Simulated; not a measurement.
The calculation's input:

```
crystal:
  lattice:
    - [-1.661656715, 1.661656715, 4.0878409251]
    - [1.661656715, -1.661656715, 4.0878409251]
    - [1.661656715, 1.661656715, -4.0878409251]
  atoms:
    - { symbol: Ge, position: [0.3378182901, 0.3378182901, 0.0] }
    - { symbol: Ge, position: [0.6621817099, 0.6621817099, 0.0] }
    - { symbol: W, position: [0.0, 0.0, 0.0] }
basis:
  ecutwfc: 500
  ecutrho_ratio: 4
kpoints:
  mp_grid: { grid: [14, 14, 14] }
hamiltonian:
  xc: r2scan
scf:
  occupations: { method: gaussian, width: 0.05 }
output:
  forces: true
  stress: true
  eigenvalues: true
  eigenstates:
    nscf_kmesh: { grid: [26, 26, 26] }
    de_dk: true
    e_range: [-2.5, 2.5]
  write_density: true
  write_potential: true
  elf: true
  volumetric_format: npy
```

Command:

```sh
dft run input.yaml --threads 4 --pin off --max-ram 9216MiB --backend cpu --events-out ev --progress --plain --runs-dir out
```

Below, planes, directions and counts refer to the conventional cell (a = 3.32 Å, b = 3.32 Å, c = 8.18 Å, α = 90.00°, β = 90.00°, γ = 90.00°).

Space group I4/mmm; started from the Ge2W prototype.

Computed with DFT r2SCAN, scalar-relativistic, plane waves, PAW.

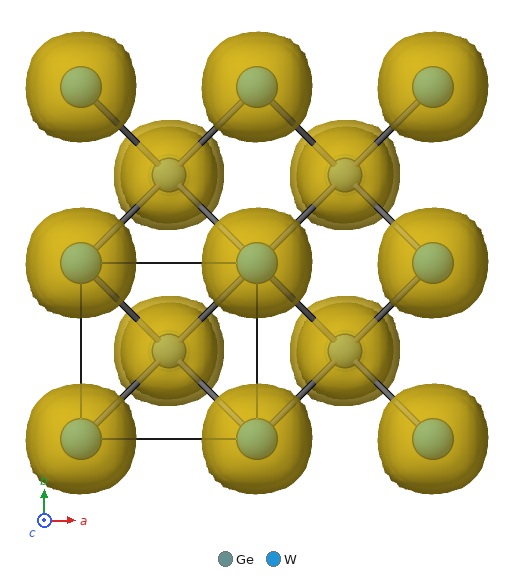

Ge₂W. Isosurface of the valence electron density at 0.5 e/Å³ (yellow), seen along the c axis. Sticks mark near contacts.

Core electrons are frozen (PAW), and the valence fields are smoothed inside the atomic spheres.

How is the density connected at this value?

Answer. At this value the density breaks into separate islands; it holds about 75 % of the electrons treated as valence (semicore included). It bridges none of the near contacts. It is pinched off along the shortest Ge–Ge (2.65 Å), Ge–W (2.70 Å), Ge–Ge (2.75 Å) and Ge–W (2.76 Å) contacts. On the grid the lowest density along these lines, outside the cores, is 0.3 e/Å³ (Ge–Ge, 2.65 Å), 0.38 e/Å³ (Ge–W, 2.70 Å), 0.28 e/Å³ (Ge–Ge, 2.75 Å) and 0.34 e/Å³ (Ge–W, 2.76 Å).

Does the calculation make it a metal, or give it a gap?

Answer. It is gapless in this calculation (a metal or semimetal).

Cost: the r2SCAN single point behind this (3 atoms in its input) needed 29 s of wall time on 4 threads of Intel Xeon Gold 6455B (Sapphire Rapids), with a peak memory of 1.4 GiB. The host was shared with other jobs. The program was a development build.
